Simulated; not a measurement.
# CH3NO: one molecule under many settings

How do the results and run time of CH3NO respond when the settings are drawn wide?

The runs use an electronic-structure code, Gaussian basis; the settings change from run to run.

## 1. The geometry

An earlier PBE0-D4 in a triple-zeta def2 set relaxation fixed the geometry.

SMILES `CN=O`, 6 atoms, charge 0, spin multiplicity 1.

Atoms are counted from 1 here; the program's logs count them from 0.

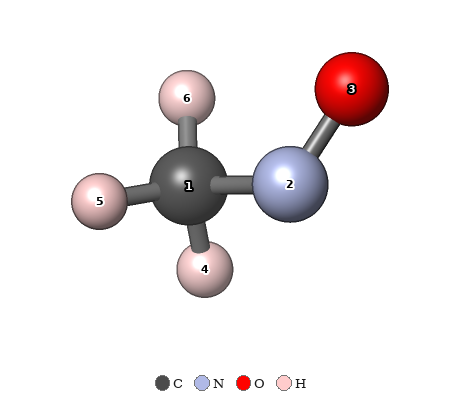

The geometry (carbon dark grey, nitrogen light blue, oxygen red, hydrogen pink); atoms are numbered from 1 in the order of the file.

## 2. wB97X/x2c-TZVPPall

Options: coordinates scaled by 0.92, a grid of angular degree 11.

Input file in.yaml:

```yaml
crystal:
  periodic: [false, false, false]
  atoms:
    - {symbol: C, position_ang: [-0.159483, 0.271349, -0.236980]}
    - {symbol: N, position_ang: [-0.085894, -0.855788, 0.503393]}
    - {symbol: O, position_ang: [0.883383, -1.001857, 0.997073]}
    - {symbol: H, position_ang: [-0.400185, -0.010395, -1.172351]}
    - {symbol: H, position_ang: [-0.935711, 0.803110, 0.119288]}
    - {symbol: H, position_ang: [0.697881, 0.793581, -0.210440]}
basis:
  gaussian: {orbitals: x2c-TZVPPall, final_grid: {core_spheres: 5, valence_spheres: 4, degree: 11}}
hamiltonian: {xc: {name: wB97X}}
```

Command:

```bash
dft run in.yaml --threads 4 --pin off --events-out ev --progress --plain --max-ram 10444MiB
```

Log:

```text
Functional definition: wB97X
  name "wB97X"
  cite "Chai & Head-Gordon, J. Chem. Phys. 128, 084106 (2008) doi:10.1063/1.2834918"
  cite "Becke, J. Chem. Phys. 107, 8554 (1997) doi:10.1063/1.475007"
  parameter omega = 0.3/bohr
  parameter cx = 0.157706
  parameter cx1 = 0.726479
  parameter cx2 = 1.04760
  parameter cx3 = -5.70635
  parameter cx4 = 13.2794
  parameter css1 = -4.33879
  parameter css2 = 18.2308
  parameter css3 = -31.7430
  parameter css4 = 17.2901
  parameter cos1 = 2.37031
  parameter cos2 = -11.3995
  parameter cos3 = 6.58405
  parameter cos4 = -3.78132
  # The coefficients of nought are those of the uniform gas.
  exchange = spin_sum(e_x_unif_sr(omega)*poly(b97_u_x, 1 - cx, cx1, cx2, cx3, cx4)) + cx*exact_x_sr(omega)
      + exact_x_lr(omega)
  correlation = spin_sum(e_c_pw_same_spin*poly(b97_u_same, 1, css1, css2, css3, css4))
      + integral(e_c_pw_opposite_spin*poly(b97_u_opposite, 1, cos1, cos2, cos3, cos4))
663 factors; their error is unknown
159 factors; integrals over basis functions are off by at most 1.0e-5 eV
mean field evaluation 1: about -4620.0401 eV, gradient 3.6e1 eV
mean field evaluation 2: about -4621.4955 eV, gradient 2.5e1 eV
mean field evaluation 4: about -4622.4789 eV, gradient 1.9e0 eV
mean field evaluation 8: about -4622.5345 eV, gradient 1.2e-1 eV
mean field evaluation 16: about -4622.5345 eV, gradient 6.5e-5 eV
mean field -4622.53452152 eV, -169.8750103995 hartree, gradient 3.2e-5 eV, S^2 0.000000; 0 other end points of the search recorded, 0 dependent functions left out
reference -4622.53451404 eV, -169.8750101245 hartree; 12, 12 occupied and 123, 123 virtual orbitals, 663 factors
Total energy: -4622.53451404 eV, -169.8750101245 hartree
Relativity: scalar
```

Wall time 0.55 s (4 threads of Arm Neoverse V2, shared host).

## 3. LC-wPBE/STO-3G

This run has multiplicity 3, a point charge of 0.50 e beside it.

Input file in.yaml:

```yaml
crystal:
  periodic: [false, false, false]
  atoms:
    - {symbol: C, position_ang: [-0.173351, 0.294944, -0.257587]}
    - {symbol: N, position_ang: [-0.093363, -0.930204, 0.547167]}
    - {symbol: O, position_ang: [0.960199, -1.088975, 1.083775]}
    - {symbol: H, position_ang: [-0.434984, -0.011299, -1.274295]}
    - {symbol: H, position_ang: [-1.017077, 0.872946, 0.129661]}
    - {symbol: H, position_ang: [0.758566, 0.862588, -0.228740]}
basis:
  gaussian: {orbitals: STO-3G, point_charges: [{charge: 0.50, position_ang: [3.521, -0.898, 0.361]}]}
magnetization: {spin_polarized: true, initial_magnetization: 2}
hamiltonian: {xc: {name: LC-wPBE}}
output: {forces: true}
```

Same command.

Log, shortened:

```text
Functional definition: LC-wPBE
  name "LC-wPBE"
  cite "Vydrov & Scuseria, J. Chem. Phys. 125, 234109 (2006) doi:10.1063/1.2409292"
  cite "Heyd & Scuseria, J. Chem. Phys. 120, 7274 (2004) doi:10.1063/1.1668634"
  cite "Ernzerhof & Perdew, J. Chem. Phys. 109, 3313 (1998) doi:10.1063/1.476928"
  cite "Perdew, Burke & Ernzerhof, Phys. Rev. Lett. 77, 3865 (1996) doi:10.1103/PhysRevLett.77.3865"
  parent pbe
[...]
254 factors; integrals over basis functions are off by at most 2.9e-5 eV
102 factors; integrals over basis functions are off by at most 3.7e-6 eV
[...]
mean field -4556.01404136 eV, -167.4304278429 hartree, gradient 2.0e-5 eV, S^2 2.001147; 0 other end points of the search recorded, 0 dependent functions left out
[...]
reference -4556.01404137 eV, -167.4304278430 hartree; 13, 11 occupied and 5, 7 virtual orbitals, 254 factors
Total energy: -4556.01404137 eV, -167.4304278430 hartree
Atom 0 at    -0.173351     0.294944    -0.257587 Å, force    -1.558395     0.771898    -1.119516 eV/Å
Atom 1 at    -0.093363    -0.930204     0.547167 Å, force    -8.196725     0.493282    -3.723703 eV/Å
Atom 2 at     0.960199    -1.088975     1.083775 Å, force     9.556622    -2.241941     5.273332 eV/Å
Atom 3 at    -0.434984    -0.011299    -1.274295 Å, force     0.131830     0.236542    -0.503996 eV/Å
Atom 4 at    -1.017077     0.872946     0.129661 Å, force    -0.058097     0.576322     0.021910 eV/Å
Atom 5 at     0.758566     0.862588    -0.228740 Å, force     0.193576     0.224738    -0.015895 eV/Å
Dipole moment:    -0.093619     0.302481    -0.216374 e Å
```

It took 0.35 s on 4 threads of Arm Neoverse V2, shared host.

Largest force 11.143 eV/Å, dipole 1.84 D, ⟨S²⟩ 2.001.

## 4. CCSD(T)/ANO-RCC-VTZP

This run has a point charge of 2.00 e beside it, correlated electrons set to all, high accuracy.

in.yaml: that of step 3 with these lines changed.

```diff
@@ -10,5 +10,5 @@
 basis:
-  gaussian: {orbitals: STO-3G, point_charges: [{charge: 0.50, position_ang: [3.521, -0.898, 0.361]}]}
-magnetization: {spin_polarized: true, initial_magnetization: 2}
-hamiltonian: {xc: {name: LC-wPBE}}
-output: {forces: true}
+  gaussian: {orbitals: ANO-RCC-VTZP, point_charges: [{charge: 2.00, position_ang: [3.529, -0.187, 0.984]}]}
+hamiltonian: {xc: {name: HF}}
+correlation: {method: ccsd_t, electrons: all}
+accuracy: high
```

Launched as before.

Log, shortened:

```text
Functional definition: HF
  name "HF"
  cite "Fock, Z. Phys. 61, 126 (1930) doi:10.1007/BF01340294"
  parent pbe
[...]
2531 factors; integrals over basis functions are off by at most 3.0e-9 eV
[...]
mean field -4600.66648502 eV, -169.0713748806 hartree, gradient 1.4e-8 eV, S^2 0.000000; 0 other end points of the search recorded, 0 dependent functions left out; unrestricted orbitals would lower it
reference -4600.66648502 eV, -169.0713748806 hartree; 12, 12 occupied and 120, 120 virtual orbitals, 2531 factors
second order -17.35486903 eV of doubles, -0.00000000 eV of singles
cycle   1  -17.13753618 eV  change    2.2e-1 eV  update   1.2e-1
[...]
cycle  27  -17.81731424 eV  change   8.0e-10 eV  update   2.8e-9
perturbative correction -0.79985445 eV, -0.0293941087 hartree
Total energy: -4619.28365371 eV, -169.7555432108 hartree
Relativity: scalar
```

Wall time 36 s (4 threads of Arm Neoverse V2, shared host); peak memory 1.8 GiB.

T1 0.023.

## 5. HSE06/def2-SVPD

Set apart from the defaults: a grid of angular degree 11, high accuracy.

in.yaml: that of step 4 with these lines changed.

```diff
@@ -10,5 +10,5 @@
 basis:
-  gaussian: {orbitals: ANO-RCC-VTZP, point_charges: [{charge: 2.00, position_ang: [3.529, -0.187, 0.984]}]}
-hamiltonian: {xc: {name: HF}}
-correlation: {method: ccsd_t, electrons: all}
+  gaussian: {orbitals: def2-SVPD, final_grid: {core_spheres: 5, valence_spheres: 4, degree: 11}}
+hamiltonian: {xc: {name: HSE06}}
 accuracy: high
+output: {forces: true}
```

Same command.

Log, shortened:

```text
Functional definition: HSE06
  name "HSE06"
  cite "Heyd, Scuseria & Ernzerhof, J. Chem. Phys. 118, 8207 (2003) doi:10.1063/1.1564060"
  cite "Krukau, Vydrov, Izmaylov & Scuseria, J. Chem. Phys. 125, 224106 (2006) doi:10.1063/1.2404663"
  cite "Heyd & Scuseria, J. Chem. Phys. 120, 7274 (2004) doi:10.1063/1.1668634"
  cite "Ernzerhof & Perdew, J. Chem. Phys. 109, 3313 (1998) doi:10.1063/1.476928"
  cite "Perdew, Burke & Ernzerhof, Phys. Rev. Lett. 77, 3865 (1996) doi:10.1103/PhysRevLett.77.3865"
  parent pbe
[...]
  # The whole range is PBE's own exchange, as in plane waves. The composition of these papers is wPBEh.
[...]
1778 factors; integrals over basis functions are off by at most 3.2e-9 eV
111 factors; integrals over basis functions are off by at most 1.3e-9 eV
[...]
mean field -4611.81949628 eV, -169.4812404847 hartree, gradient 9.4e-8 eV, S^2 0.000000; 0 other end points of the search recorded, 0 dependent functions left out
[...]
reference -4611.81950147 eV, -169.4812406754 hartree; 12, 12 occupied and 75, 75 virtual orbitals, 1778 factors
Total energy: -4611.81950147 eV, -169.4812406754 hartree
Atom 0 at    -0.173351     0.294944    -0.257587 Å, force     0.025781    -0.640466     0.413861 eV/Å
Atom 1 at    -0.093363    -0.930204     0.547167 Å, force    -0.395883     0.182288    -0.278921 eV/Å
Atom 2 at     0.960199    -1.088975     1.083775 Å, force     0.393140     0.006772     0.158772 eV/Å
Atom 3 at    -0.434984    -0.011299    -1.274295 Å, force    -0.068925     0.011936    -0.331831 eV/Å
Atom 4 at    -1.017077     0.872946     0.129661 Å, force    -0.225307     0.249442     0.045394 eV/Å
Atom 5 at     0.758566     0.862588    -0.228740 Å, force     0.271194     0.190028    -0.007274 eV/Å
Dipole moment:    -0.164714     0.387312    -0.312200 e Å
```

Run time: 0.9 s. Hardware: 4 threads of Arm Neoverse V2, shared host.

Largest force 0.763 eV/Å, dipole 2.52 D.

## 6. BCCD(T)/def2-SVP

Options: multiplicity 3, restricted open-shell orbitals, the search for lower states set to off.

in.yaml: that of step 5 with these lines changed.

```diff
@@ -10,5 +10,6 @@
 basis:
-  gaussian: {orbitals: def2-SVPD, final_grid: {core_spheres: 5, valence_spheres: 4, degree: 11}}
-hamiltonian: {xc: {name: HSE06}}
-accuracy: high
-output: {forces: true}
+  gaussian: {orbitals: def2-SVP}
+magnetization: {spin_polarized: false, initial_magnetization: 2}
+hamiltonian: {xc: {name: HF}}
+correlation: {method: bccd_t}
+scf: {lower_state_search: off}
```

Same command.

Log, shortened:

```text
Functional definition: HF
  name "HF"
  cite "Fock, Z. Phys. 61, 126 (1930) doi:10.1007/BF01340294"
  parent pbe
[...]
574 factors; integrals over basis functions are off by at most 1.1e-3 eV
[...]
mean field -4589.89782513 eV, -168.6756339289 hartree, gradient 3.0e-6 eV, S^2 2.000000; 0 other end points of the search recorded, 0 dependent functions left out
3 core orbitals not correlated: weight in the atoms' cores, before any rotation towards them, 1.000 or more for the frozen orbitals, at most 0.000 for the correlated occupied ones
reference -4589.89782513 eV, -168.6756339289 hartree; 10, 8 occupied and 44, 46 virtual orbitals, 574 factors
second order -12.34032791 eV of doubles, -0.23665143 eV of singles
cycle   1  -12.92979084 eV  change   -3.5e-1 eV  update   9.7e-2
[...]
cycle  12  -13.40087737 eV  change   -8.2e-6 eV  update   1.3e-5
perturbative correction -0.40152227 eV, -0.0147556714 hartree
Total energy: -4603.70022477 eV, -169.1828627602 hartree
Checks for a lower state left out: stability, starts, cluster_reference, orbital_swaps, neighbouring_geometries, increment
```

Wall time 1.1 s (4 threads of Arm Neoverse V2, shared host); peak memory 0.26 GiB.

## 7. revPBE0/def2-SVP

Set apart from the defaults: multiplicity 3, D4 dispersion.

in.yaml: that of step 6 with these lines changed.

```diff
@@ -11,5 +11,3 @@
   gaussian: {orbitals: def2-SVP}
-magnetization: {spin_polarized: false, initial_magnetization: 2}
-hamiltonian: {xc: {name: HF}}
-correlation: {method: bccd_t}
-scf: {lower_state_search: off}
+magnetization: {spin_polarized: true, initial_magnetization: 2}
+hamiltonian: {xc: {name: revPBE0}, dispersion: d4}
```

The command is unchanged.

Log, shortened:

```text
Functional definition: revPBE0
  name "revPBE0"
  cite "Zhang & Yang, Phys. Rev. Lett. 80, 890 (1998) doi:10.1103/PhysRevLett.80.890"
  cite "Adamo & Barone, J. Chem. Phys. 110, 6158 (1999) doi:10.1063/1.478522"
  cite "Perdew, Burke & Ernzerhof, Phys. Rev. Lett. 77, 3865 (1996) doi:10.1103/PhysRevLett.77.3865"
[...]
574 factors; integrals over basis functions are off by at most 1.1e-3 eV
[...]
mean field -4613.89757049 eV, -169.5576083033 hartree, gradient 8.4e-5 eV, S^2 2.006314; 0 other end points of the search recorded, 0 dependent functions left out
reference -4613.89759078 eV, -169.5576090492 hartree; 13, 11 occupied and 44, 46 virtual orbitals, 574 factors
Total energy: -4614.04539374 eV, -169.5630407078 hartree
```

It took 0.45 s on 4 threads of Arm Neoverse V2, shared host.

⟨S²⟩ 2.006.

## 8. r2SCAN50/ANO-RCC-VTZP

Set apart from the defaults: unrestricted orbitals, D4 dispersion.

in.yaml: that of step 7 with these lines changed.

```diff
@@ -10,4 +10,5 @@
 basis:
-  gaussian: {orbitals: def2-SVP}
-magnetization: {spin_polarized: true, initial_magnetization: 2}
-hamiltonian: {xc: {name: revPBE0}, dispersion: d4}
+  gaussian: {orbitals: ANO-RCC-VTZP}
+magnetization: {spin_polarized: true, initial_magnetization: 0}
+hamiltonian: {xc: {name: r2SCAN50}, dispersion: d4}
+output: {forces: true}
```

The command is unchanged.

Log, shortened:

```text
Functional definition: r2SCAN50
  name "r2SCAN50"
  cite "Bursch, Neugebauer, Ehlert & Grimme, J. Chem. Phys. 156, 134105 (2022) doi:10.1063/5.0086040"
  cite "Furness, Kaplan, Ning, Perdew & Sun, J. Phys. Chem. Lett. 11, 8208 (2020) doi:10.1021/acs.jpclett.0c02405"
  cite "Furness, Kaplan, Ning, Perdew & Sun, J. Phys. Chem. Lett. 11, 9248 (2020) doi:10.1021/acs.jpclett.0c03077"
  parent r2scan
[...]
953 factors; their error is unknown
[...]
mean field -4621.02427490 eV, -169.8195098598 hartree, gradient 1.9e-5 eV, S^2 0.215397; 5 other end points of the search recorded, 0 dependent functions left out
[...]
reference -4621.02428905 eV, -169.8195103800 hartree; 12, 12 occupied and 120, 120 virtual orbitals, 953 factors
Total energy: -4621.04165787 eV, -169.8201486723 hartree
Relativity: scalar
Atom 0 at    -0.173351     0.294944    -0.257587 Å, force    -0.185019    -0.136584     0.009113 eV/Å
Atom 1 at    -0.093363    -0.930204     0.547167 Å, force     1.217228     0.306948     0.311150 eV/Å
Atom 2 at     0.960199    -1.088975     1.083775 Å, force    -1.144821     0.122324    -0.551448 eV/Å
Atom 3 at    -0.434984    -0.011299    -1.274295 Å, force     0.128876     0.115936     0.332071 eV/Å
Atom 4 at    -1.017077     0.872946     0.129661 Å, force     0.314734    -0.166442    -0.116216 eV/Å
Atom 5 at     0.758566     0.862588    -0.228740 Å, force    -0.330999    -0.242183     0.015331 eV/Å
Dipole moment:    -0.173326     0.384308    -0.313875 e Å
```

It took 7.5 s on 4 threads of Arm Neoverse V2, shared host; peak memory 0.43 GiB.

Largest force 1.293 eV/Å, dipole 2.52 D, ⟨S²⟩ 0.215. The spin excess of 0.22 shows a contaminated determinant.

## 9. B2PLYP/ANO-RCC-VTZP

Set apart from the defaults: charge +1, multiplicity 2, finite nuclei.

in.yaml: that of step 8 with these lines changed.

```diff
@@ -10,5 +10,6 @@
 basis:
-  gaussian: {orbitals: ANO-RCC-VTZP}
-magnetization: {spin_polarized: true, initial_magnetization: 0}
-hamiltonian: {xc: {name: r2SCAN50}, dispersion: d4}
+  gaussian: {orbitals: ANO-RCC-VTZP, nuclear_model: gaussian}
+total_charge: 1
+magnetization: {spin_polarized: true, initial_magnetization: 1}
+hamiltonian: {xc: {name: B2PLYP}}
 output: {forces: true}
```

Same command.

Log, shortened:

```text
Functional definition: B2PLYP
  name "B2PLYP"
  cite "Grimme, J. Chem. Phys. 124, 034108 (2006) doi:10.1063/1.2148954"
  cite "Becke, Phys. Rev. A 38, 3098 (1988) doi:10.1103/PhysRevA.38.3098"
  cite "Lee, Yang & Parr, Phys. Rev. B 37, 785 (1988) doi:10.1103/PhysRevB.37.785"
[...]
771 factors; integrals over basis functions are off by at most 1.2e-3 eV
[...]
mean field -4606.92276319 eV, -169.3012888627 hartree, gradient 5.2e-6 eV, S^2 0.764969; 0 other end points of the search recorded, 0 dependent functions left out
3 core orbitals not correlated: weight in the atoms' cores, before any rotation towards them, 1.000 or more for the frozen orbitals, at most 0.000 for the correlated occupied ones
reference -4606.92288271 eV, -169.3012932551 hartree; 9, 8 occupied and 120, 121 virtual orbitals, 771 factors
second order -19.85543642 eV of doubles, -0.00000000 eV of singles
[...]
Total energy: -4612.28385054 eV, -169.4983051892 hartree
Relativity: scalar
Atom 0 at    -0.173351     0.294944    -0.257587 Å, force    -0.931666     1.236554    -1.164920 eV/Å
Atom 1 at    -0.093363    -0.930204     0.547167 Å, force     5.753198     0.155976     2.285998 eV/Å
Atom 2 at     0.960199    -1.088975     1.083775 Å, force    -4.547162    -0.598135    -1.507699 eV/Å
Atom 3 at    -0.434984    -0.011299    -1.274295 Å, force    -0.092784    -0.198885     0.075593 eV/Å
Atom 4 at    -1.017077     0.872946     0.129661 Å, force    -0.098703    -0.189886     0.089901 eV/Å
Atom 5 at     0.758566     0.862588    -0.228740 Å, force    -0.082884    -0.405623     0.221126 eV/Å
Dipole moment:    -0.182659     0.268239    -0.244651 e Å
```

It took 6.5 s on 4 threads of Arm Neoverse V2, shared host; peak memory 0.47 GiB.

Largest force 6.193 eV/Å, ⟨S²⟩ 0.765.

## 10. B2PLYP/x2c-TZVPPall

in.yaml: that of step 9 with these lines changed.

```diff
@@ -10,5 +10,3 @@
 basis:
-  gaussian: {orbitals: ANO-RCC-VTZP, nuclear_model: gaussian}
-total_charge: 1
-magnetization: {spin_polarized: true, initial_magnetization: 1}
+  gaussian: {orbitals: x2c-TZVPPall}
 hamiltonian: {xc: {name: B2PLYP}}
```

Launched as before.

Log, shortened:

```text
Functional definition: B2PLYP
  name "B2PLYP"
  cite "Grimme, J. Chem. Phys. 124, 034108 (2006) doi:10.1063/1.2148954"
  cite "Becke, Phys. Rev. A 38, 3098 (1988) doi:10.1103/PhysRevA.38.3098"
  cite "Lee, Yang & Parr, Phys. Rev. B 37, 785 (1988) doi:10.1103/PhysRevB.37.785"
[...]
824 factors; integrals over basis functions are off by at most 1.0e-3 eV
[...]
mean field -4616.09765939 eV, -169.6384600793 hartree, gradient 6.4e-6 eV, S^2 0.000000; 0 other end points of the search recorded, 0 dependent functions left out; unrestricted orbitals would lower it
3 core orbitals not correlated: weight in the atoms' cores, before any rotation towards them, 1.000 or more for the frozen orbitals, at most 0.000 for the correlated occupied ones
reference -4616.09778391 eV, -169.6384646553 hartree; 9, 9 occupied and 123, 123 virtual orbitals, 824 factors
second order -20.05864006 eV of doubles, -0.00000000 eV of singles
[...]
Total energy: -4621.51361673 eV, -169.8374928404 hartree
Relativity: scalar
Atom 0 at    -0.173351     0.294944    -0.257587 Å, force    -0.110124     0.307190    -0.239292 eV/Å
Atom 1 at    -0.093363    -0.930204     0.547167 Å, force    -0.978416    -0.059520    -0.367977 eV/Å
Atom 2 at     0.960199    -1.088975     1.083775 Å, force     1.020956    -0.164026     0.526435 eV/Å
Atom 3 at    -0.434984    -0.011299    -1.274295 Å, force     0.049906     0.037855     0.110996 eV/Å
Atom 4 at    -1.017077     0.872946     0.129661 Å, force     0.110206    -0.053784    -0.034465 eV/Å
Atom 5 at     0.758566     0.862588    -0.228740 Å, force    -0.092527    -0.067715     0.004303 eV/Å
Dipole moment:    -0.146119     0.368858    -0.292870 e Å
```

It took 2.2 s on 4 threads of Arm Neoverse V2, shared host; peak memory 0.31 GiB.

Largest force 1.160 eV/Å, dipole 2.37 D.

## 11. The runs in one table

| level | charge | multiplicity | geometry | functions | energy (eV) | time |
| --- | --- | --- | --- | --- | --- | --- |
| wB97X/x2c-TZVPPall | 0 | 1 | scaled | 135 | -4622.535 | 0.55 s |
| LC-wPBE/STO-3G | 0 | 3 | relaxed, point charge | 18 | -4556.014 | 0.35 s |
| CCSD(T)/ANO-RCC-VTZP | 0 | 1 | relaxed, point charge | 132 | -4619.284 | 36 s |
| HSE06/def2-SVPD | 0 | 1 | relaxed | 87 | -4611.820 | 0.9 s |
| BCCD(T)/def2-SVP | 0 | 3 | relaxed | 57 | -4603.700 | 1.1 s |
| revPBE0/def2-SVP | 0 | 3 | relaxed | 57 | -4614.045 | 0.45 s |
| r2SCAN50/ANO-RCC-VTZP | 0 | 1 | relaxed | 132 | -4621.042 | 7.5 s |
| B2PLYP/ANO-RCC-VTZP | 1 | 2 | relaxed | 132 | -4612.284 | 6.5 s |
| B2PLYP/x2c-TZVPPall | 0 | 1 | relaxed | 135 | -4621.514 | 2.2 s |

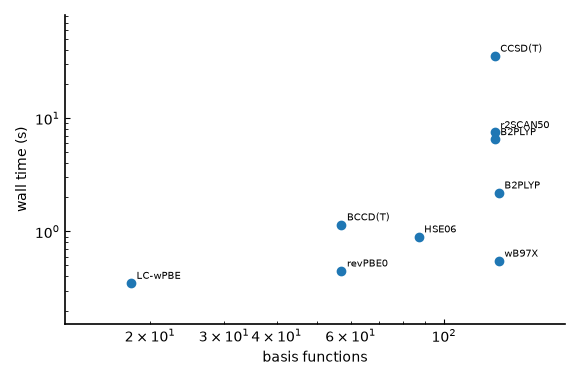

Wall time against the number of basis functions (shared host).

## 12. Summary of results

| quantity | value |
| --- | --- |
| runs | 9 |
| quickest | LC-wPBE/STO-3G, 0.35 s |
| slowest | CCSD(T)/ANO-RCC-VTZP, 36 s |
| spread of total energies, same state and geometry | 9.7 eV |
| dipole, same state and geometry | 2.37 to 2.52 D |

**Reading.** CCSD(T)/ANO-RCC-VTZP took 101 times as long as LC-wPBE/STO-3G. The jobs differ in tasks and options as well as level. The totals spread over 10 eV; they can't be compared across methods or bases. At the PBE0-D4/def2-TZVP geometry and in the same state, runs without warnings or point charges leave forces up to 1.29 eV/Å (r2SCAN50/ANO-RCC-VTZP). At that geometry and state the dipole changes by 7 % between the lowest and highest value.
